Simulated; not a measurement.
**Ni: which magnetic state does the SCF reach?**

Aim: see which self-consistent states Ni reaches from different starts at one fixed geometry, and which of them is lowest. System: Ni, its deposited structure (space group Fm-3m, primitive cell doubled); the cell holds 2 atoms. Source: COD entry 4320492; the sample's temperature and pressure aren't taken into account.

Computed with an electronic-structure code (DFT PBEsol, PAW, plane waves, scalar-relativistic, unless a step's input says otherwise).

**1. Starting point**

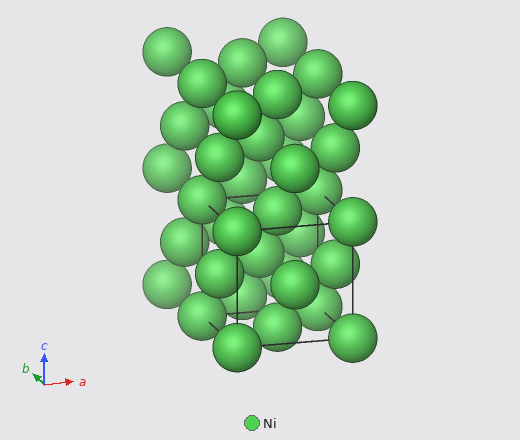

The starting structure, seen slightly off an axis (nickel green). 1×2×2 cells are drawn. Atoms on the faces are drawn again on the opposite ones. The cell drawn here is the conventional one.

As a file:

```xyz
2
Lattice="-1.7646 -3.5292 -1.7646 -1.7646 0.0000 -1.7646 1.7646 0.0000 -1.7646" Properties=species:S:1:pos:R:3 pbc="T T T"
Ni    0.0000    0.0000    0.0000
Ni    0.0000   -1.7646   -1.7646
```

Atoms are counted from 1 in the order of input.yaml (Ni2 and so on).

The first starts: parallel moments, plain SCF; opposed moments +-, plain SCF; no spin polarisation; spin on, no moments given (the program may seed its own), plain SCF. What is tried next depends on their ends.

A plain SCF has the search for lower states switched off and ends at the first converged state. 

Moments by site are taken inside atomic spheres; the rest lies between them.

**2. Parallel moments, plain SCF**

input.yaml reads:

```yaml
crystal:
  lattice:
    - [-1.76458, -3.52916, -1.76458]
    - [-1.76458, 0.0, -1.76458]
    - [1.76458, 0.0, -1.76458]
  atoms:
    - { symbol: Ni, position: [0.0, 0.0, 0.0], spin: 2.0 }
    - { symbol: Ni, position: [0.5, 0.0, 0.5], spin: 2.0 }
magnetization:
  spin_polarized: true
hamiltonian:
  xc: pbesol
  pseudopotentials: { kind: paw }
basis:
  ecutwfc: 420
kpoints:
  mp_grid: { grid: [7, 12, 10] }
scf:
  occupations: { method: fermi_dirac, width: 0.1 }
  lower_state_search: "off"
output:
  forces: true
  stress: true
```

Started as:

```sh
$ dft run input.yaml --threads 2 --pin off --max-ram 5120MiB --backend cpu --events-out ev --progress --plain --runs-dir out
```

The log of the run, shortened:

```text
Warning: crystal.symmetry: narrowed to the stabiliser of the k-point mesh — unitary ops 32 → 8; excluded 24 operations that carry a point of the 7×12×10 mesh (shift [0, 0, 0]) off the mesh (the run samples exactly the mesh kpoints.mp_grid names, as under crystal.symmetry.detect: false, [...]
Pseudopotentials: kind: paw
Pseudopotential: Ni, paw, valence charge 18, recommended cutoff 420 eV (normal), Ni.paw
Functional definition: PBEsol
[...]
Crystal: 2 atoms, lattice volume = 21.978 Å³
Basis set: ecut = 420 eV, 403 PW (Γ), exchange–correlation on 60×36×36 points (8 copies of the dense FFT grid, shifted against one another)
Bands: 24, of which v1, the nominal top of the filled ones, is band 18 counted from 1 (17 counted from 0)
Symmetry: 8 space group operations
k-points: 258 of 840
[...]
Starting moments: Σ|m| = 4 μB on 2 of 2 sites
[...]
SCF iter   1: F=—  HF=-11609.401846 eV  |F-HF|=—  |Δ(HF+E_count)|=         —  Δρ=1.23e-1 (↑1.23e-1 ↓1.15e-1)  dr2=2.97e-2  dr2_m=2.85e0  M=1.909 μB ∫|m|=2.107 μB  β_m=0.30  ethr=8.22e-5  ⟨swp⟩=1.0  Hψ=60828  notcnv=0
[...]
spin-set hold released at iteration 1 (the charge has settled, or the pull on large starting moments outlasts its swing): the magnetisation degrees of freedom join the quasi-Newton model from the next iteration; the mixer history was flushed
[...]
SCF iter  10: F=-11609.957934 eV  HF=-11609.957934 eV  |F-HF|=2.58e-10  |Δ(HF+E_count)|=   4.49e-9  Δρ=3.47e-6 (↑1.09e-6 ↓3.47e-6)  dr2=6.75e-10  dr2_m=8.61e-10  M=1.286 μB ∫|m|=1.450 μB  ethr=3.97e-11  ⟨swp⟩=1.8  Hψ=37344  notcnv=0
[...]
SCF converged after 10 iterations
Magnetization: 1.2856 μB (18.6428 up, 17.3572 down)
Absolute magnetization: 1.4515 μB (∫|ρ↑−ρ↓|, with the PAW one-centre terms)
Spin contamination: 0.0125 ħ² per cell (⟨S²⟩ above its minimum at these occupations)
Per-site moments (μB) at R_I (Å): [(0.6782501913661261, 1.0293908492555803), (0.6782501913661262, 1.0293908492555803)]
Free energy (F): -11609.957934 eV
[...]
E sigma→0 (E₀):  -11609.903166 eV
Entropy (-TS):   -0.109536 eV (-54.768 meV/atom)
Fermi energy:    17.763952 eV
[...]
--- Forces (eV/Å), atoms counted from 1 ---
  atom   1  Ni     0.00000000     0.00000000    -0.00000000
  atom   2  Ni    -0.00000000    -0.00000000    -0.00000000
[...]
--- Stress (GPa, compression-positive) ---
      -10.917211      -0.017046       0.042358
       -0.017047     -11.009910      -0.017047
        0.042358      -0.017046     -10.917211
  P = ⅓ Tr σ = -10.9481 GPa (-109.481 kbar)
```

It took 12 s on 2 threads of Arm Neoverse V1, shared host; peak memory 0.45 GiB.

The state reached is ferromagnetic, site moments Ni1 0.68, Ni2 0.68 μB, total 1.29 μB per cell, no gap on the k-mesh.

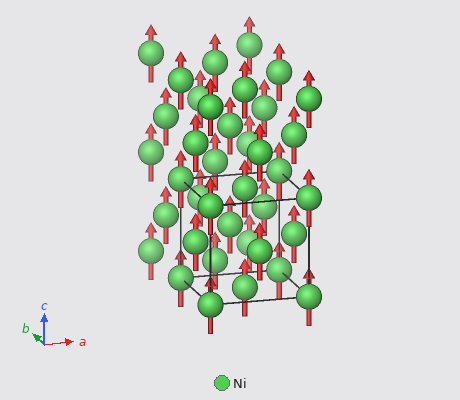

The moments of this state as arrows, longer for larger moments (red one way, blue the other). Without spin-orbit coupling their common direction is free.

**3. Opposed moments +-, plain SCF**

input.yaml, as its differences from that of step 2:

```diff
@@ -7,3 +7,3 @@
     - { symbol: Ni, position: [0.0, 0.0, 0.0], spin: 2.0 }
-    - { symbol: Ni, position: [0.5, 0.0, 0.5], spin: 2.0 }
+    - { symbol: Ni, position: [0.5, 0.0, 0.5], spin: -2.0 }
 magnetization:
@@ -23 +23,5 @@
   stress: true
+  write_density: true
+  write_potential: true
+  elf: true
+  volumetric_format: npy
```

Started as:

```sh
$ dft run input.yaml --threads 2 --pin off --max-ram 5120MiB --backend cpu --events-out ev --progress --plain --runs-dir out
```

The log of the run, shortened:

```text
Warning: crystal.symmetry: narrowed to the stabiliser of the k-point mesh — unitary ops 16 → 4; excluded 12 operations that carry a point of the 7×12×10 mesh (shift [0, 0, 0]) off the mesh (the run samples exactly the mesh kpoints.mp_grid names, as under crystal.symmetry.detect: false, [...]
[... 9 lines as in an earlier run ...]
Symmetry: 4 space group operations
[... 6 lines as in an earlier run ...]
Starting moments: Σ|m| = 4 μB on 2 of 2 sites
[... 2 lines as in an earlier run ...]
spin-down is spin-up translated by (0.5, 0, 0.5): one eigenproblem is solved per k-point and the antiferromagnetic symmetry of the starting moments is kept exactly by this SCF (crystal.symmetry.spin_inversion_symmetry: false solves both channels; [...]
SCF iter   1: F=—  HF=-11609.019982 eV  |F-HF|=—  |Δ(HF+E_count)|=         —  Δρ=1.46e-1 (↑1.46e-1 ↓1.46e-1)  dr2=1.31e-2  dr2_m=4.26e0  M=0.000 μB ∫|m|=1.780 μB  β_m=0.30  ethr=3.65e-5  ⟨swp⟩=1.4  Hψ=31133  notcnv=0
[...]
[... 1 line as in an earlier run ...]
[...]
SCF iter  14: F=-11609.889628 eV  HF=-11609.889628 eV  |F-HF|=9.82e-11  |Δ(HF+E_count)|=  8.37e-11  Δρ=8.15e-7 (↑8.15e-7 ↓8.15e-7)  dr2=1.04e-10  dr2_m=1.37e-11  M=0.000 μB ∫|m|=0.000 μB  ethr=1.07e-12  ⟨swp⟩=4.4  Hψ=28310  notcnv=0
WARN: the starting moments were not kept: the SCF closed with an absolute magnetisation of 4.5e-6 μB, where they sum to 4 μB in size (2 sites). That is at most 0.1 of that sum. Measured as dr2_m measures the in/out step, that magnetisation stands 1.5e-11 eV from none, at or under the [...]
SCF converged after 14 iterations
Magnetization: 0.0000 μB (18.0000 up, 18.0000 down)
Absolute magnetization: 0.0000 μB (∫|ρ↑−ρ↓|, with the PAW one-centre terms)
Spin contamination: 0.0000 ħ² per cell (⟨S²⟩ above its minimum at these occupations)
Per-site moments (μB) at R_I (Å): [(2.9180331735864203e-7, 1.0293908492555803), (-2.9180331735864203e-7, 1.0293908492555803)]
Free energy (F): -11609.889628 eV
[...]
E sigma→0 (E₀):  -11609.801465 eV
Entropy (-TS):   -0.176325 eV (-88.163 meV/atom)
Fermi energy:    17.608549 eV
[...]
--- Forces (eV/Å), atoms counted from 1 ---
  atom   1  Ni     0.00000000     0.00000000     0.00000000
  atom   2  Ni    -0.00000000     0.00000000    -0.00000000
[...]
--- Stress (GPa, compression-positive) ---
      -12.119947      -0.029964       0.025220
       -0.029964     -11.755696      -0.029964
        0.025220      -0.029964     -12.119947
  P = ⅓ Tr σ = -11.9985 GPa (-119.985 kbar)
--- Band table (eV; the first three rows and the last of 516) ---
[... band rows left out ...]
[...]
```

Wall time 10 s (2 threads of Arm Neoverse V1, shared host); peak memory 0.45 GiB.

End: non-magnetic, no gap on the k-mesh. Against step 2, the lowest until now, it is 34.2 meV/atom higher.

The maps below are laid out on this run's own conventional cell (a, b, c = 3.529, 3.529, 3.529 Å).

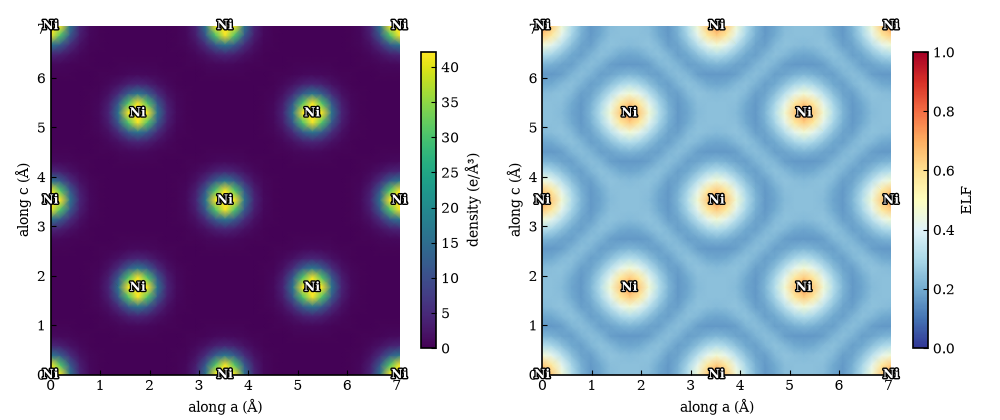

Density (left) and ELF (right) in a lattice plane of the grid's cell (edges 3.53 and 3.53 Å, at 0.000 of the third edge), which holds Ni. Only atoms in the plane are labelled; the density scale stops at 42.11 e/Å³. Both are smooth fields of the valence electrons: close to the nuclei they are not physical.

**4. No spin polarisation**

input.yaml reads:

```yaml
crystal:
  lattice:
    - [-1.76458, -3.52916, -1.76458]
    - [-1.76458, 0.0, -1.76458]
    - [1.76458, 0.0, -1.76458]
  atoms:
    - { symbol: Ni, position: [0.0, 0.0, 0.0] }
    - { symbol: Ni, position: [0.5, 0.0, 0.5] }
hamiltonian:
  xc: pbesol
  pseudopotentials: { kind: paw }
basis:
  ecutwfc: 420
kpoints:
  mp_grid: { grid: [7, 12, 10] }
scf:
  occupations: { method: fermi_dirac, width: 0.1 }
  lower_state_search: "off"
output:
  forces: true
  stress: true
```

Started as:

```sh
$ dft run input.yaml --threads 2 --pin off --max-ram 5120MiB --backend cpu --events-out ev --progress --plain --runs-dir out
```

The log of the run, shortened:

```text
[... 9 lines as in an earlier run ...]
Bands: 22, of which v1, the nominal top of the filled ones, is band 18 counted from 1 (17 counted from 0)
[... 6 lines as in an earlier run ...]
[...]
[... 2 lines as in an earlier run ...]
SCF iter   1: F=—  HF=-11609.905013 eV  |F-HF|=—  |Δ(HF+E_count)|=         —  Δρ=2.62e-2  dr2=8.04e-2  ethr=1.77e-3  ⟨swp⟩=4.4  Hψ=20474  notcnv=0
[...]
SCF iter   6: F=-11609.889628 eV  HF=-11609.889628 eV  |F-HF|=1.78e-9  |Δ(HF+E_count)|=   1.35e-7  Δρ=2.63e-6  dr2=3.77e-10  ethr=2.78e-10  ⟨swp⟩=3.7  Hψ=22071  notcnv=0
[...]
SCF converged after 6 iterations
Free energy (F): -11609.889628 eV
[...]
E sigma→0 (E₀):  -11609.801465 eV
Entropy (-TS):   -0.176325 eV (-88.163 meV/atom)
Fermi energy:    17.608575 eV
[... 25 lines left out: energy terms, forces, stress ...]
```

Run time: 3.4 s. Hardware: 2 threads of Arm Neoverse V1, shared host; peak memory 0.37 GiB.

This is the state of step 3 again (non-magnetic), after 6 iterations.

**5. Spin on, no moments given (the program may seed its own), plain SCF**

input.yaml, as its differences from that of step 4:

```diff
@@ -21 +21,7 @@
   stress: true
+  write_density: true
+  write_potential: true
+  elf: true
+  volumetric_format: npy
+magnetization:
+  spin_polarized: true
```

Started as:

```sh
$ dft run input.yaml --threads 2 --pin off --max-ram 5120MiB --backend cpu --events-out ev --progress --plain --runs-dir out
```

The log of the run, shortened:

```text
[... 1 line as in an earlier run ...]
band count auto-derived: 24 (N_el = 36.0; filled up to band 18; 22 by the electrons, moments and atoms)
[... 18 lines as in an earlier run ...]
[...]
SCF iter   1: F=—  HF=-11608.486312 eV  |F-HF|=—  |Δ(HF+E_count)|=         —  Δρ=1.92e-1 (↑1.69e-1 ↓1.92e-1)  dr2=1.03e-1  dr2_m=6.57e0  M=2.579 μB ∫|m|=2.579 μB  ethr=5.74e-5  ⟨swp⟩=1.3  Hψ=30832  notcnv=0
[...]
SCF iter  10: F=-11609.957934 eV  HF=-11609.957934 eV  |F-HF|=3.82e-10  |Δ(HF+E_count)|=   1.46e-7  Δρ=3.10e-6 (↑1.46e-6 ↓3.10e-6)  dr2=4.81e-10  dr2_m=6.72e-10  M=1.286 μB ∫|m|=1.450 μB  ethr=2.78e-10  ⟨swp⟩=9.4  Hψ=77312  notcnv=0
[...]
SCF converged after 10 iterations
Magnetization: 1.2856 μB (18.6428 up, 17.3572 down)
Absolute magnetization: 1.4514 μB (∫|ρ↑−ρ↓|, with the PAW one-centre terms)
Spin contamination: 0.0125 ħ² per cell (⟨S²⟩ above its minimum at these occupations)
Per-site moments (μB) at R_I (Å): [(0.6782423412154708, 1.0293908492555803), (0.6782423412154709, 1.0293908492555803)]
Free energy (F): -11609.957934 eV
[...]
E sigma→0 (E₀):  -11609.903166 eV
Entropy (-TS):   -0.109537 eV (-54.768 meV/atom)
Fermi energy:    17.763958 eV
[... 30 lines left out: energy terms, forces, stress, bands ...]
```

Run time: 13 s. Hardware: 2 threads of Arm Neoverse V1, shared host; peak memory 0.46 GiB.

Nothing new: the 10 iterations lead to the state found in step 2 (ferromagnetic).

**6. Parallel moments scaled by 0.1, plain SCF**

input.yaml, as its differences from that of step 5:

```diff
@@ -6,4 +6,6 @@
   atoms:
-    - { symbol: Ni, position: [0.0, 0.0, 0.0] }
-    - { symbol: Ni, position: [0.5, 0.0, 0.5] }
+    - { symbol: Ni, position: [0.0, 0.0, 0.0], spin: 0.2 }
+    - { symbol: Ni, position: [0.5, 0.0, 0.5], spin: 0.2 }
+magnetization:
+  spin_polarized: true
 hamiltonian:
@@ -25,3 +27 @@
   volumetric_format: npy
-magnetization:
-  spin_polarized: true
```

Started as:

```sh
$ dft run input.yaml --threads 2 --pin off --max-ram 5120MiB --backend cpu --events-out ev --progress --plain --runs-dir out
```

The log of the run, shortened:

```text
[... 9 lines as in an earlier run ...]
Bands: 23, of which v1, the nominal top of the filled ones, is band 18 counted from 1 (17 counted from 0)
[... 7 lines as in an earlier run ...]
Starting moments: Σ|m| = 0.4 μB on 2 of 2 sites
[... 2 lines as in an earlier run ...]
[...]
SCF iter   1: F=—  HF=-11609.886995 eV  |F-HF|=—  |Δ(HF+E_count)|=         —  Δρ=2.09e-2 (↑2.09e-2 ↓1.43e-2)  dr2=2.00e-2  dr2_m=4.24e-2  M=0.510 μB ∫|m|=0.524 μB  β_m=1.00  ethr=5.58e-5  ⟨swp⟩=1.1  Hψ=58808  notcnv=0
[...]
spin-set hold released at iteration 10 (site moments contracting): the magnetisation degrees of freedom join the quasi-Newton model from the next iteration; the mixer history was flushed
[...]
SCF iter  17: F=-11609.957934 eV  HF=-11609.957934 eV  |F-HF|=1.17e-9  |Δ(HF+E_count)|=  7.06e-10  Δρ=4.61e-6 (↑1.49e-6 ↓4.61e-6)  dr2=1.38e-9  dr2_m=6.67e-10  M=1.286 μB ∫|m|=1.450 μB  ethr=3.18e-11  ⟨swp⟩=5.0  Hψ=65691  notcnv=0
[...]
SCF converged after 17 iterations
Magnetization: 1.2856 μB (18.6428 up, 17.3572 down)
Absolute magnetization: 1.4514 μB (∫|ρ↑−ρ↓|, with the PAW one-centre terms)
Spin contamination: 0.0125 ħ² per cell (⟨S²⟩ above its minimum at these occupations)
Per-site moments (μB) at R_I (Å): [(0.6782418850237758, 1.0293908492555803), (0.6782418850237754, 1.0293908492555803)]
Free energy (F): -11609.957934 eV
[...]
E sigma→0 (E₀):  -11609.903165 eV
Entropy (-TS):   -0.109538 eV (-54.769 meV/atom)
Fermi energy:    17.763956 eV
[... 30 lines left out: energy terms, forces, stress, bands ...]
```

Run time: 22 s. Hardware: 2 threads of Arm Neoverse V1, shared host; peak memory 0.45 GiB.

The run ends in the same state as step 2 (ferromagnetic); it took 17 iterations.

**7. Moments ++ scaled by 0.4, plain SCF**

input.yaml, as its differences from that of step 6:

```diff
@@ -6,4 +6,4 @@
   atoms:
-    - { symbol: Ni, position: [0.0, 0.0, 0.0], spin: 0.2 }
-    - { symbol: Ni, position: [0.5, 0.0, 0.5], spin: 0.2 }
+    - { symbol: Ni, position: [0.0, 0.0, 0.0], spin: 0.8 }
+    - { symbol: Ni, position: [0.5, 0.0, 0.5], spin: 0.8 }
 magnetization:
```

Started as:

```sh
$ dft run input.yaml --threads 2 --pin off --max-ram 5120MiB --backend cpu --events-out ev --progress --plain --runs-dir out
```

The log of the run, shortened:

```text
[... 17 lines as in an earlier run ...]
Starting moments: Σ|m| = 1.6 μB on 2 of 2 sites
[... 2 lines as in an earlier run ...]
[...]
SCF iter   1: F=—  HF=-11609.910867 eV  |F-HF|=—  |Δ(HF+E_count)|=         —  Δρ=1.47e-2 (↑9.55e-3 ↓1.47e-2)  dr2=1.28e-2  dr2_m=1.39e-2  M=1.313 μB ∫|m|=1.374 μB  β_m=0.30  ethr=3.56e-5  ⟨swp⟩=1.2  Hψ=58948  notcnv=0
[...]
spin-set hold released at iteration 13 (site moments contracting): the magnetisation degrees of freedom join the quasi-Newton model from the next iteration; the mixer history was flushed
[...]
SCF iter  18: F=-11609.957934 eV  HF=-11609.957934 eV  |F-HF|=3.82e-11  |Δ(HF+E_count)|=   1.52e-8  Δρ=6.87e-6 (↑1.26e-6 ↓6.87e-6)  dr2=2.44e-9  dr2_m=2.54e-9  M=1.286 μB ∫|m|=1.450 μB  ethr=2.02e-11  ⟨swp⟩=5.2  Hψ=63959  notcnv=0
[...]
SCF converged after 18 iterations
Magnetization: 1.2856 μB (18.6428 up, 17.3572 down)
Absolute magnetization: 1.4514 μB (∫|ρ↑−ρ↓|, with the PAW one-centre terms)
Spin contamination: 0.0125 ħ² per cell (⟨S²⟩ above its minimum at these occupations)
Per-site moments (μB) at R_I (Å): [(0.6782399811423953, 1.0293908492555803), (0.6782399811423953, 1.0293908492555803)]
Free energy (F): -11609.957934 eV
[...]
E sigma→0 (E₀):  -11609.903166 eV
Entropy (-TS):   -0.109536 eV (-54.768 meV/atom)
Fermi energy:    17.763978 eV
[... 30 lines left out: energy terms, forces, stress, bands ...]
```

Wall time 18 s (2 threads of Arm Neoverse V1, shared host); peak memory 0.45 GiB.

This is the state of step 2 again (ferromagnetic), after 18 iterations.

**8. A moment on one site alone, plain SCF**

input.yaml, as its differences from that of step 7:

```diff
@@ -6,4 +6,4 @@
   atoms:
-    - { symbol: Ni, position: [0.0, 0.0, 0.0], spin: 0.8 }
-    - { symbol: Ni, position: [0.5, 0.0, 0.5], spin: 0.8 }
+    - { symbol: Ni, position: [0.0, 0.0, 0.0], spin: 2.0 }
+    - { symbol: Ni, position: [0.5, 0.0, 0.5] }
 magnetization:
```

Started as:

```sh
$ dft run input.yaml --threads 2 --pin off --max-ram 5120MiB --backend cpu --events-out ev --progress --plain --runs-dir out
```

The log of the run, shortened:

```text
[... 17 lines as in an earlier run ...]
Starting moments: Σ|m| = 2 μB on 1 of 2 sites
[... 2 lines as in an earlier run ...]
SCF iter   1: F=—  HF=-11609.713781 eV  |F-HF|=—  |Δ(HF+E_count)|=         —  Δρ=1.14e-1 (↑1.14e-1 ↓2.70e-2)  dr2=2.14e0  dr2_m=8.29e-1  M=1.457 μB ∫|m|=1.558 μB  β_m=0.30  ethr=3.10e-3  ⟨swp⟩=4.7  Hψ=42706  notcnv=0
[...]
spin-set hold released at iteration 5 (the charge has settled, or the pull on large starting moments outlasts its swing): the magnetisation degrees of freedom join the quasi-Newton model from the next iteration; the mixer history was flushed
[...]
SCF iter  22: F=-11609.957934 eV  HF=-11609.957934 eV  |F-HF|=1.71e-10  |Δ(HF+E_count)|=   3.28e-8  Δρ=1.56e-6 (↑7.06e-7 ↓1.56e-6)  dr2=2.30e-10  dr2_m=1.98e-10  M=1.286 μB ∫|m|=1.450 μB  ethr=2.78e-10  ⟨swp⟩=5.9  Hψ=68801  notcnv=0
[...]
SCF converged after 22 iterations
Magnetization: 1.2856 μB (18.6428 up, 17.3572 down)
Absolute magnetization: 1.4514 μB (∫|ρ↑−ρ↓|, with the PAW one-centre terms)
Spin contamination: 0.0125 ħ² per cell (⟨S²⟩ above its minimum at these occupations)
Per-site moments (μB) at R_I (Å): [(0.6782432415277483, 1.0293908492555803), (0.6782436838798774, 1.0293908492555803)]
Free energy (F): -11609.957934 eV
[...]
E sigma→0 (E₀):  -11609.903165 eV
Entropy (-TS):   -0.109538 eV (-54.769 meV/atom)
Fermi energy:    17.763966 eV
[... 30 lines left out: energy terms, forces, stress, bands ...]
```

It took 21 s on 2 threads of Arm Neoverse V1, shared host; peak memory 0.46 GiB.

The run ends in the same state as step 2 (ferromagnetic); it took 22 iterations.

**9. All ends together**

| step | iterations | state | moments of Ni1 Ni2 (μB) | total (μB) | gap (eV) | pressure (GPa) | above lowest (meV/atom) |
| --- | --- | --- | --- | --- | --- | --- | --- |
| 2 | 10 | 1 | 0.68 0.68 | 1.29 | none | -10.9 | 0.0 |
| 3 | 14 | 2 | 0.00 0.00 | 0.00 | none | -12.0 | 34.2 |
| 4 | 6 | 2 | 0.00 0.00 | 0.00 | none | -12.0 | 34.2 |
| 5 | 10 | 1 | 0.68 0.68 | 1.29 | none | -10.9 | 0.0 |
| 6 | 17 | 1 | 0.68 0.68 | 1.29 | none | -10.9 | 0.0 |
| 7 | 18 | 1 | 0.68 0.68 | 1.29 | none | -10.9 | 0.0 |
| 8 | 22 | 1 | 0.68 0.68 | 1.29 | none | -10.9 | 0.0 |

States are numbered from the lowest. Starts by step: 2 parallel moments, plain SCF; 3 opposed moments +-, plain SCF; 4 no spin polarisation; 5 spin on, no moments given (the program may seed its own), plain SCF; 6 parallel moments scaled by 0.1, plain SCF; 7 moments ++ scaled by 0.4, plain SCF; 8 a moment on one site alone, plain SCF.

The 7 runs of this session took 99 s in all, from 3.4 s to 22 s each.

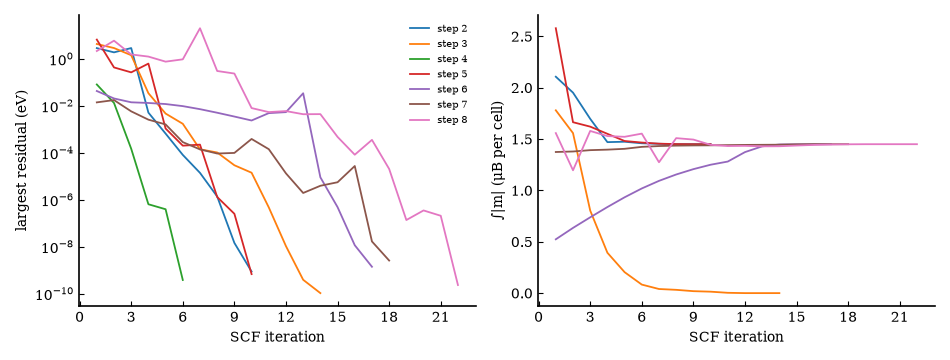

Residual and absolute moment along the iterations.

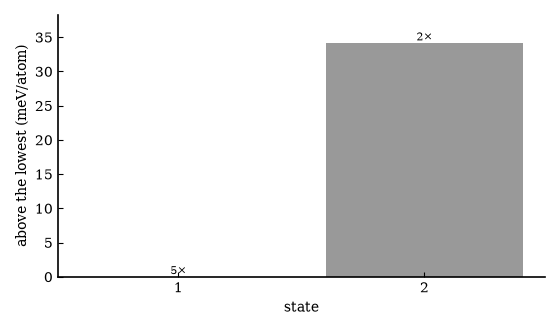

Energy of each distinct state, with the number of starts that reached it (red ferromagnetic, blue opposed moments, grey non-magnetic, green other).

**10. Results**

| quantity | value |
| --- | --- |
| distinct states | 2 from 7 converged runs |
| lowest state from plain starts | ferromagnetic |
| its moments | Ni1 0.68, Ni2 0.68 μB |
| total moment | 1.29 μB per cell |
| gap on the k-mesh | none |
| pressure | -10.9 GPa |
| largest force | 0.000 eV/Å |
| next state | non-magnetic, 34.2 meV/atom higher |

In words: The 7 converged runs end in 2 distinct states. Switching spin polarisation off costs 34.2 meV/atom in free energy, smearing entropy included. These are lowest states among those tried, not proven ground states. The mesh has less symmetry than the lattice, which lowers the symmetry of the run.
